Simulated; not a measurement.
# C3H3CuO: single-point calculation

The run: single-point calculation of C3H3CuO (Cu(CO)(vinyl)). Method and program: UKS PBE0-D4/def2-TZVP.

The geometry comes from this level: r2SCAN-D4/def2-SVP.

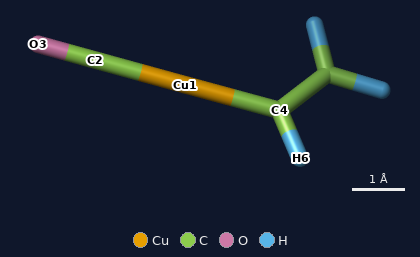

*The structure as given in the input (stick view, seen at a tilt; atoms are numbered from 1 in the order of the input). Sticks mark near contacts.*

Bond lengths as drawn: C–C 1.35 Å, C–Cu 1.81 to 1.89 Å, C–H 1.10 Å and C–O 1.14 Å.

The input
```yaml
crystal:
  periodic: [false, false, false]
  atoms:
    - {symbol: Cu, position_ang: [-0.092154, -0.406020, 1.036749]}
    - {symbol: C, position_ang: [-0.097086, -0.377294, 2.842245]}
    - {symbol: O, position_ang: [-0.103601, -0.353435, 3.981567]}
    - {symbol: C, position_ang: [-0.092086, -0.422278, -0.857359]}
    - {symbol: C, position_ang: [0.156809, 0.653344, -1.633187]}
    - {symbol: H, position_ang: [-0.304857, -1.348849, -1.419628]}
    - {symbol: H, position_ang: [0.384379, 1.644481, -1.216603]}
    - {symbol: H, position_ang: [0.148597, 0.610052, -2.733784]}
basis:
  gaussian: {orbitals: def2-TZVP, initial_orbitals: start.molden}
magnetization: {spin_polarized: true, initial_magnetization: 0}
hamiltonian: {xc: pbe0, dispersion: d4}
output: {orbitals: {seedname: orbitals}}
```

Machine: 4 threads of Arm Neoverse V2, 23 GiB of memory available, shared host.

Command:
```bash
dft run in.yaml --threads 4 --pin off --events-out ev --progress --plain --max-ram 3916MiB
```

The program's output
```
Functional definition: PBE0
  name "PBE0"
  cite "Adamo & Barone, J. Chem. Phys. 110, 6158 (1999) doi:10.1063/1.478522"
  cite "Perdew, Burke & Ernzerhof, Phys. Rev. Lett. 77, 3865 (1996) doi:10.1103/PhysRevLett.77.3865"
  parent pbe
  parameter a = 0.25
  parameter kappa = 0.804
  parameter beta = 0.06672455060314922
  exchange = (1 - a)*pbe_x(kappa = kappa, mu = beta*pi^2/3) + a*exact_x
  correlation = pbe_c(beta = beta)
1365 factors; their error is unknown
mean field evaluation 1: about -49832.7059 eV, gradient 1.0e2 eV
mean field evaluation 2: about -49835.9863 eV, gradient 3.9e0 eV
mean field evaluation 4: about -49836.1423 eV, gradient 3.5e-1 eV
mean field evaluation 8: about -49836.1427 eV, gradient 1.4e-5 eV
mean field evaluation 16: about -49836.1008 eV, gradient 2.1e-1 eV
mean field -49836.14267774 eV, -1831.4444632563 hartree, gradient 1.4e-5 eV, S^2 0.000000; 1 other end points of the search recorded, 0 dependent functions left out
reference -49836.14271582 eV, -1831.4444646555 hartree; 29, 29 occupied and 158, 158 virtual orbitals, 1365 factors
Total energy: -49836.26780619 eV, -1831.4490616418 hartree
```

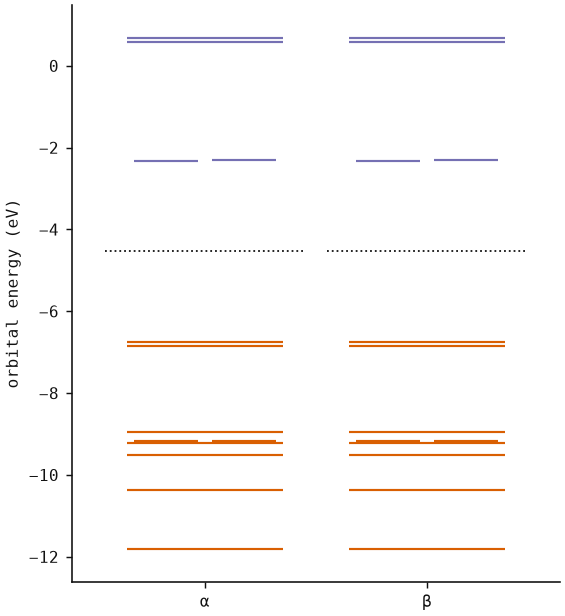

*Orbital energies near the frontier for α and β spins; the dotted line parts filled from empty levels, and levels within 0.02 eV of each other stand side by side.*

α: highest filled −6.75 eV, lowest empty −2.32 eV, 4.43 eV apart; β: highest filled −6.75 eV, lowest empty −2.32 eV, 4.43 eV apart.

Key numbers

- outcome: converged
- total energy: −49836.2678 eV
- mean-field energy: −49836.1427 eV
- dispersion energy: −0.1251 eV
- SCF solution under orbital rotations: stable
- HOMO: −6.75 eV
- LUMO: −2.32 eV
- wall time: 6.5 s (CPU time 24 s)
- peak memory: 0.6 GiB
